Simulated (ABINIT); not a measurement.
# Al: how the functional changes the phonons

Aluminum (Al) in the cubic space group Fm3̄m. Each set was computed in ABINIT at the lattice constants that its functional gives at zero pressure. Both runs share their settings: phonons by linear response on a 4 × 4 × 4 mesh of wavevectors (a plane-wave cutoff of 435 eV and 12 × 12 × 12 k-points).

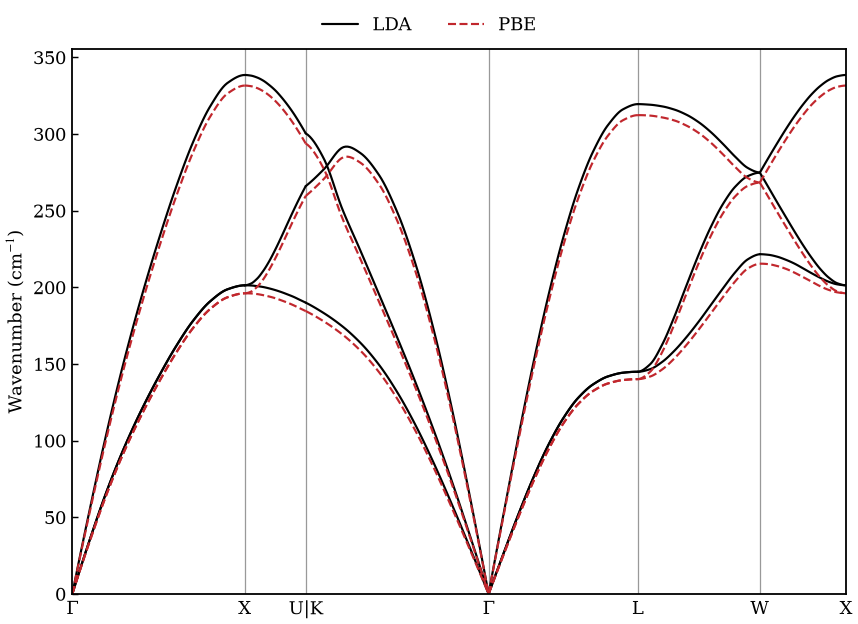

| functional | lattice constants | highest frequency on the path |
| --- | --- | --- |
| LDA | a = 3.981 Å | 338 cm⁻¹ |
| PBE | a = 4.039 Å | 332 cm⁻¹ |

LDA has the smaller cell and the higher top frequency, PBE the larger cell and the lower: 4.4 % more volume goes with a top frequency 2.0 % lower. At X the lowest branch lies at 201 cm⁻¹ (LDA) and 196 cm⁻¹ (PBE).

Measured cost of this study's runs, whether or not they are used above (ABINIT, Al, 1 atom, k-mesh 12×12×12, cutoff 16 Ha), on shared hosts:

| run | level | q-mesh | hardware | wall time |
| --- | --- | --- | --- | --- |
| single point | LDA | – | 2 MPI ranks of Intel Xeon Platinum 8259CL at 2.50GHz (Skylake/Cascade Lake) | 4.3 s |
| phonons by linear response | LDA | 4×4×4 | 2 MPI ranks of Intel Xeon Platinum 8259CL at 2.50GHz (Skylake/Cascade Lake) | 8.2 min |
| phonon dispersion | LDA | 4×4×4 | 1 thread of Intel Xeon Platinum 8259CL at 2.50GHz (Skylake/Cascade Lake) | 0.72 s |
| single point | PBE | – | 2 MPI ranks of Intel Xeon 6975P-C (Granite Rapids) | 2.3 s |
| phonons by linear response | PBE | 4×4×4 | 2 MPI ranks of Intel Xeon 6975P-C (Granite Rapids) | 3.1 min |
| phonon dispersion | PBE | 4×4×4 | 1 thread of Intel Xeon 6975P-C (Granite Rapids) | 0.66 s |

Each time is that of one step. Some steps read the files of earlier runs, which need not all be listed here.
